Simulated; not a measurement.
# The vacancy V_O in Al2O3 (R-3c) at charge 0, part 2 of 2

How does the lattice of Al2O3 (R-3c) respond to V_O at charge 0, and which states lie at the filling edge? The model is a cell of 80 host atoms with 1 O taken out.

Plane-wave PAW DFT, PBEsol and r2SCAN; relaxation and single points of a defect supercell.

So far: The starting structure; Relaxing the atoms, PBEsol.

## Step 3: Levels and charges at this geometry

Level of this step: plane-wave PAW DFT, PBEsol; single point of a neutral defect supercell on the structure relaxed with PBEsol.

Defect states can disperse in a cell of this size, so the energy is taken again at a 2×2×2 shifted mesh, on the relaxed structure. This run also reports how far each state near the gap is spread.

The sampling is now a 2×2×2 shifted mesh.

File q0.point/input.yaml:

```yaml
crystal:
  checkpoint: "../q0.relax.run"
  host: checkpoint
basis:
  ecutwfc: 420
  xc_grid: 2
hamiltonian:
  xc: pbesol
kpoints:
  mp_grid: { grid: [2, 2, 2], shift: [0.5, 0.5, 0.5] }
scf:
  occupations: { method: fermi_dirac, width: 0.01 }
  max_iter: 80
output:
  forces: true
  eigenvalues: true
  charged_corrections:
    epsilon: [3.3, 3.3, 3.26]
    static_epsilon: [9.72, 9.72, 11.81]
    defect_position: [0.625, 0.278073, 0.471927]
  eigenstates: { localisation: true }
  populations: true
  band_densities: [{ bands: [v1, v1] }, { bands: [c1, c1] }]
  write_density: true
  write_potential: true
  volumetric_format: npy
checkpoint:
  read: "../q0.relax.run"
  write: "../q0.point.run"
  compress: false
  write_wavefunctions: false
  write_every: 100000
```

On the command line:

```console
dft run input.yaml --threads 8 --pin off --max-ram 22609MiB --backend cpu --events-out ev --progress --plain --runs-dir out
```

Numbers of over 12 decimals in the logs are rounded to 6 here.

What it wrote:

```text
[...]
Warning: at least one further symmetry operation maps every atom of the structure, as the run holds it, onto an atom to within 2.73e-5 (fractional), and is not used: no operation is sought that the atoms, as the run holds them, miss by more than 2.00e-5, [...]
crystal.checkpoint: the structure is that of <dir>, a `relax` run, at its step 5: its result, under pbesol at a charge of 0 e; 79 atoms read, 0 with a starting moment; crystal.structure_sha256 for this input is
[...]
Crystal: 79 atoms, lattice volume = 684.980 Å³
Basis set: ecut = 420 eV, 13367 PW (Γ), exchange–correlation on 144×144×144 points (8 copies of the dense FFT grid, shifted against one another)
Bands: 268, of which v1, the nominal top of the filled ones, is band 189 counted from 1 (188 counted from 0)
Symmetry: 1 space group operations
[...]
k-points: 4 of 8 (time reversal used)
[...]
iter 1 solved again at ethr=4.74e-7 eV; its pass at ethr=3.10e-3 eV (dr2=1.79e-3 eV) is discarded
[...]
SCF iter   6: F=-43265.577688 eV  HF=-43265.577688 eV  |F-HF|=1.64e-9  |Δ(HF+E_count)|=   9.55e-8  Δρ=1.69e-6  dr2=1.60e-8  ethr=2.65e-11  ⟨swp⟩=13.0  Hψ=7948  notcnv=0
SCF 1 converged in 6 iterations: F = -43265.577688 eV  dr2 = 1.60e-8
[...]
SCF converged after 6 iterations
Free energy (F): -43265.577688 eV
[...]
Internal energy: -43265.577688 eV  (E = F + TS)
E sigma→0 (E₀):  -43265.577688 eV
Fermi energy:    11.887600 eV
[...]
--- Forces (eV/Å), atoms counted from 1 ---
  atom   1  Al     0.00296322     0.00088546     0.01156498
  atom   2  Al     0.04217364    -0.00175111     0.02500807
  [... 13 atoms left out ...]
  atom  16  O     -0.00658143    -0.03349604    -0.01151013
  [... 1 atom left out ...]
  atom  18  O     -0.01124404    -0.00016778    -0.00745634
  [... 22 atoms left out ...]
  atom  41  Al    -0.01818104    -0.03963802    -0.02408258
  [... 3 atoms left out ...]
  atom  45  O      0.01037225     0.00155921    -0.00779522
  [... 6 atoms left out ...]
  atom  52  Al    -0.02098157     0.02944162     0.03532527
  atom  53  Al    -0.01389806     0.03590409    -0.03666153
  [... 2 atoms left out ...]
  atom  56  O     -0.00664372    -0.00827090     0.00788929
  atom  57  O      0.00531997     0.01030548     0.00759334
  [... 21 atoms left out ...]
  atom  79  O      0.03250085    -0.01208368     0.01166244
  max |Σ_I F_I| component: 3.23e-6 eV/Å
--- Band table (eV) ---
[...]
[... further k-points left out ...]
--- Löwdin populations: 79 sites ---
  site symbol       q [e]
     0     Al      1.7389
     1     Al      1.9819
  [... 13 atoms left out ...]
    15      O      6.7772
  [... 1 atom left out ...]
    17      O      6.7776
  [... 22 atoms left out ...]
    40     Al      1.9818
  [... 3 atoms left out ...]
    44      O      6.7798
  [... 6 atoms left out ...]
    51     Al      1.8562
    52     Al      1.8561
  [... 2 atoms left out ...]
    55      O      6.7798
    56      O      6.7776
  [... 21 atoms left out ...]
    78      O      6.7772
  spilling = 0.008199 (of n_electrons = 378.000000)
--- Band densities, each state counted as filled ---
  window                                       electrons  max residual (eV)  cut levels
  bands: [v1, v1]                               2.000000             1.3e-9           0
  bands: [c1, c1]                               2.000000             1.1e-4           0
```

Elapsed: 36 s, on 8 threads of Arm Neoverse V2, shared host; peak memory 3.6 GiB.

Under PBEsol at a 2×2×2 shifted mesh the largest force component on this structure is 0.04 eV/Å.

States next to the filling edge at the first k-point, on the run's own zero (eigenstates.tsv). The participation number counts the atoms that a state is spread over, of 79; bands count from 0.

```csv
spin,band,energy (eV),occupation,participation,largest share on,share
both,183,7.172,2.00,43.1,O27,0.04
both,184,7.174,2.00,40.9,O46,0.05
both,185,7.200,2.00,38.7,O25,0.06
both,186,7.342,2.00,44.7,O9,0.04
both,187,7.371,2.00,46.1,O25,0.04
both,188,9.783,2.00,9.5,Al2,0.20
both,189,13.886,0.00,73.4,Al2,0.03
both,190,14.561,0.00,13.0,Al41,0.17
both,191,14.690,0.00,11.9,Al2,0.13
both,192,15.008,0.00,22.6,Al2,0.11
both,193,15.582,0.00,60.8,Al52,0.05
```

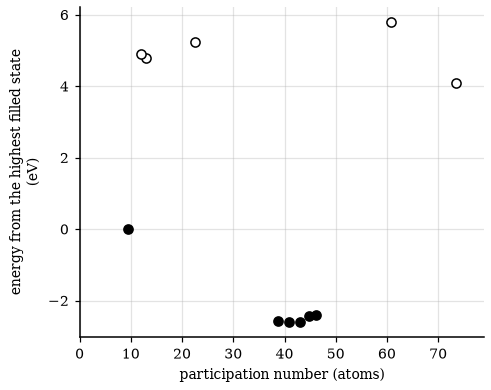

States next to the filling edge at the first k-point: energy against spread. Filled marks are occupied, open marks empty.

Under PBEsol at the first k-point of a 2×2×2 shifted mesh, the highest filled state is spread over 9 of 79 atoms, and the lowest empty one, 4.10 eV above it, is spread over 73 of 79 atoms.

Valence electrons by atom (Löwdin), nearest atoms first, with the excess over far atoms of the same element, which can also hold differences between inequivalent host sites (the log counts sites from 0):

```csv
atom,distance from the centre (Å),electrons,excess
Al41,1.76,1.982,0.245
Al2,1.77,1.982,0.246
Al53,1.98,1.856,0.120
Al52,1.99,1.856,0.120
O79,2.51,6.777,-0.001
O16,2.51,6.777,-0.001
O57,2.61,6.778,-0.001
O18,2.62,6.778,-0.001
```

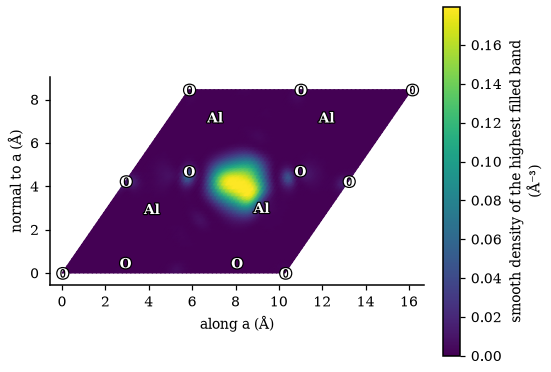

Smooth density of the highest filled band in the ac plane at fractional y = 0.278, through the centre, with atoms of Al and O within 0.45 Å of it.

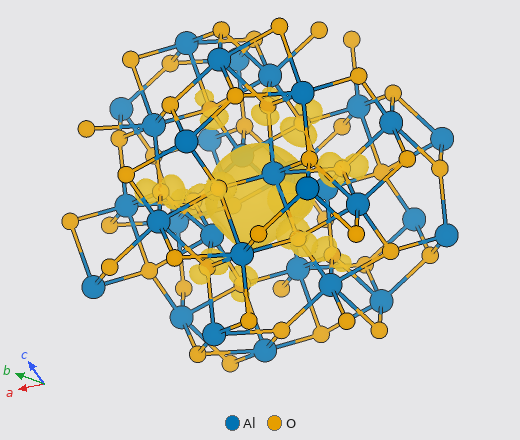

Surface of smooth density of the highest filled band = 0.028 Å⁻³, which holds about 70 % of the integral of its size. Atoms within 5.5 Å of the centre are drawn.

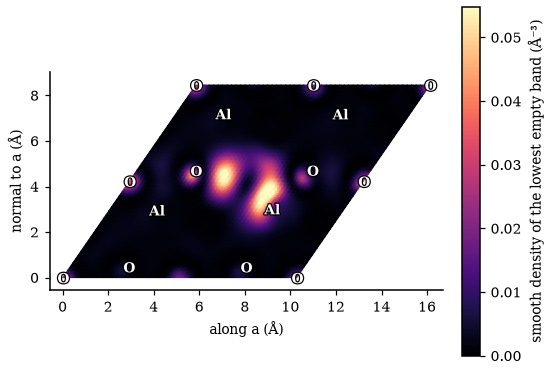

Smooth density of the lowest empty band in the ac plane at fractional y = 0.278, through the centre, with atoms of Al and O within 0.45 Å of it.

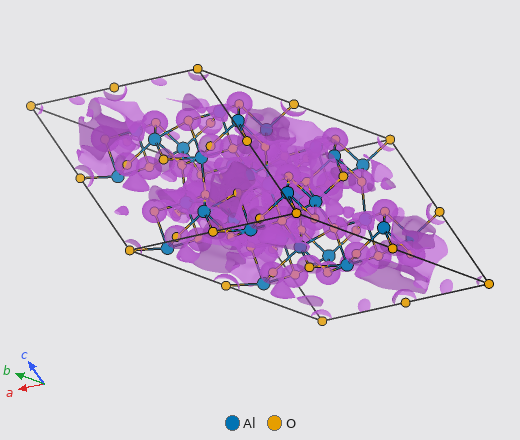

Surface of smooth density of the lowest empty band = 0.0024 Å⁻³, which holds about 70 % of the integral of its size. Bonds to atoms that aren't drawn are left out.

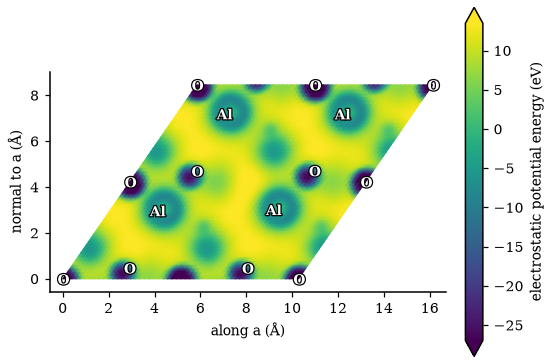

Electrostatic potential energy in the ac plane at fractional y = 0.278, through the centre, with atoms of Al and O within 0.45 Å of it. With pseudopotentials it is smooth inside the atoms' cores, unlike the true potential.

## Step 4: Single point on the relaxed structure, r2SCAN

r2SCAN on the same structure is run to see how far the result rests on the functional, though not on the errors that semilocal functionals share; the sampling changes too, to one point at (¼, ¼, ¼), so differences hold both changes. This run also reports how far each state near the gap is spread.

The sampling is now one point at (¼, ¼, ¼).

q0.r2scan/input.yaml, as its differences from q0.point/input.yaml of step 3:

```diff
@@ -4,8 +4,8 @@
 basis:
-  ecutwfc: 420
+  ecutwfc: 500
   xc_grid: 2
 hamiltonian:
-  xc: pbesol
+  xc: r2scan
 kpoints:
-  mp_grid: { grid: [2, 2, 2], shift: [0.5, 0.5, 0.5] }
+  mp_grid: { grid: [1, 1, 1], shift: [0.25, 0.25, 0.25] }
 scf:
@@ -27,4 +27,3 @@
 checkpoint:
-  read: "../q0.relax.run"
-  write: "../q0.point.run"
+  write: "../q0.r2scan.run"
   compress: false
```

What it wrote:

```text
[...]
Crystal: 79 atoms, lattice volume = 684.980 Å³
Basis set: ecut = 500 eV, 17407 PW (Γ), exchange–correlation on 150×150×150 points (8 copies of the dense FFT grid, shifted against one another)
Bands: 268, of which v1, the nominal top of the filled ones, is band 189 counted from 1 (188 counted from 0)
Symmetry: 1 space group operations
[...]
k-points: 1
[...]
SCF iter   1: F=—  HF=-44147.332985 eV  |F-HF|=—  |Δ(HF+E_count)|=         —  Δρ=8.25e-3  dr2=4.54e-1  dr2_τ=4.82e0  ethr=1.77e-3  ⟨swp⟩=7.0  Hψ=1356  notcnv=0  defer=65
[...]
SCF iter   9: F=-44151.358481 eV  HF=-44151.358481 eV  |F-HF|=1.81e-8  |Δ(HF+E_count)|=   1.59e-8  Δρ=2.02e-6  dr2=2.49e-8  dr2_τ=1.81e-9  ethr=2.65e-11  ⟨swp⟩=8.0  Hψ=1376  notcnv=0
SCF 1 converged in 9 iterations: F = -44151.358481 eV  dr2 = 2.49e-8
[...]
SCF converged after 9 iterations
Free energy (F): -44151.358481 eV
[...]
atom  56  O      0.02562032     0.02842734     0.00421990
  atom  57  O     -0.00086909    -0.04073909    -0.02611201
  [... 21 atoms left out ...]
  atom  79  O      0.03015880     0.00277895    -0.00026903
  max |Σ_I F_I| component: 1.26e-3 eV/Å
--- Band table (eV) ---
[...]
--- Löwdin populations: 79 sites ---
  site symbol       q [e]
     0     Al      1.6515
     1     Al      1.9126
  [... 13 atoms left out ...]
    15      O      6.8333
  [... 1 atom left out ...]
    17      O      6.8342
  [... 22 atoms left out ...]
    40     Al      1.9125
  [... 3 atoms left out ...]
    44      O      6.8378
  [... 6 atoms left out ...]
    51     Al      1.7772
    52     Al      1.7771
  [... 2 atoms left out ...]
    55      O      6.8378
    56      O      6.8342
  [... 21 atoms left out ...]
    78      O      6.8333
  spilling = 0.008308 (of n_electrons = 378.000000)
--- Band densities, each state counted as filled ---
  window                                       electrons  max residual (eV)  cut levels
  bands: [v1, v1]                               2.000000             2.2e-9           0
  bands: [c1, c1]                               2.000000             1.0e-4           0
[key lines of the parts left out:]
Fermi energy:    12.121105 eV
```

Run time: 17 s. Hardware: 8 threads; peak memory 1.8 GiB.

Under r2SCAN at one point at (¼, ¼, ¼) the largest force component on this structure is 0.09 eV/Å.

Under r2SCAN at one point at (¼, ¼, ¼), the highest filled state is spread over 9 of 79 atoms, and the lowest empty one, 4.87 eV above it, is spread over 66 of 79 atoms.

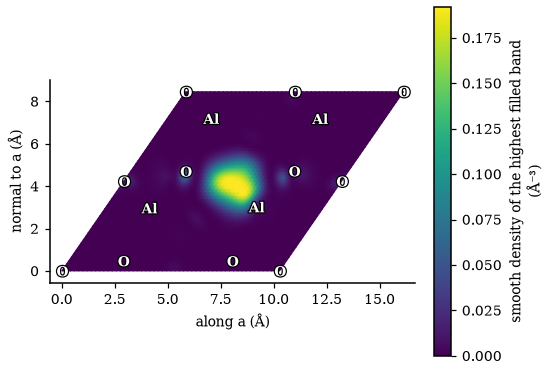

Smooth density of the highest filled band in the ac plane at fractional y = 0.278, through the centre, with atoms of Al and O within 0.45 Å of it.

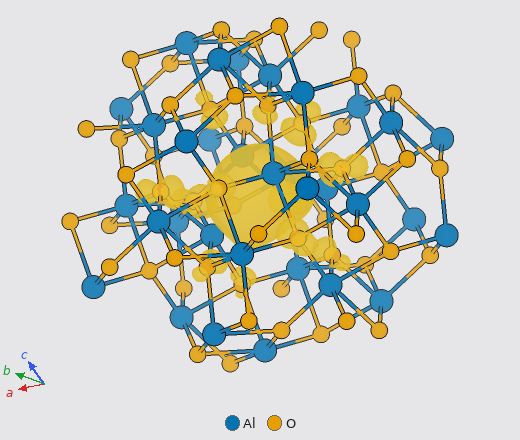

Surface of smooth density of the highest filled band = 0.03 Å⁻³, which holds about 70 % of the integral of its size. Atoms within 5.5 Å of the centre are drawn.

## Step 5: Outcome

| Quantity | Value |
| --- | --- |
| charge | 0 |
| total moment | none, the run has no spin polarisation |
| energy gained in the first finished relaxation of this state as set up | 1.89 eV, from the randomly displaced start |
| largest displacement from the ideal sites (PBEsol) | 0.10 Å |
| atoms nearest to the centre (PBEsol) | Al 1.76, Al 1.77, Al 1.98, Al 1.99, O 2.51, O 2.51 Å |
| highest filled state at the first k-point (PBEsol, 2×2×2 shifted mesh) | spread over 9 of 79 atoms |
| lowest empty state at the first k-point (PBEsol, 2×2×2 shifted mesh) | 4.10 eV above it, spread over 73 of 79 atoms |
| highest filled state at the first k-point (r2SCAN, one point at (¼, ¼, ¼)) | spread over 9 of 79 atoms |
| lowest empty state at the first k-point (r2SCAN, one point at (¼, ¼, ¼)) | 4.87 eV above it, spread over 66 of 79 atoms |

What this shows: At charge 0 the cell relaxes by 1.89 eV from its start (a figure that depends in part on that start) in its first finished relaxation; after the last one (PBEsol) atoms stand up to 0.10 Å from the ideal sites; at the first k-point (PBEsol, 2×2×2 shifted mesh) the highest filled state is spread over 9 of 79 atoms and the lowest empty one lies 4.10 eV above it. place-levels (PBEsol) holds charge 0 at 0 μB, and puts (+1/0) at 2.80 eV and (0/−1) at 6.03 eV (with band filling) above the valence top, with a gap of 6.03 eV. The energy fell by 1.891 eV from the randomly displaced start; against the sites as typed, Al2 ends farthest off, by 0.10 Å, once the mean shift is taken out. Limits (PBEsol results): PBEsol makes the gap too small and tends to spread out bound carriers.

[Logs are printed without paths, hosts, clocks, repeated set-up lines and the standing remarks that a program may print on its own settings, such as how far it seeks lower states.]

[Hosts, paths, dates, database ids (printed as entryN), source tags and the programs' standing remarks are cut or masked in the printed files.]

[A defect's name tells the site on which it was built; relaxed atoms can leave that site.]

[For some hosts the program warned that the k-mesh of the response run may be too coarse for force constants and the static dielectric constant; such warnings are not shown here.]
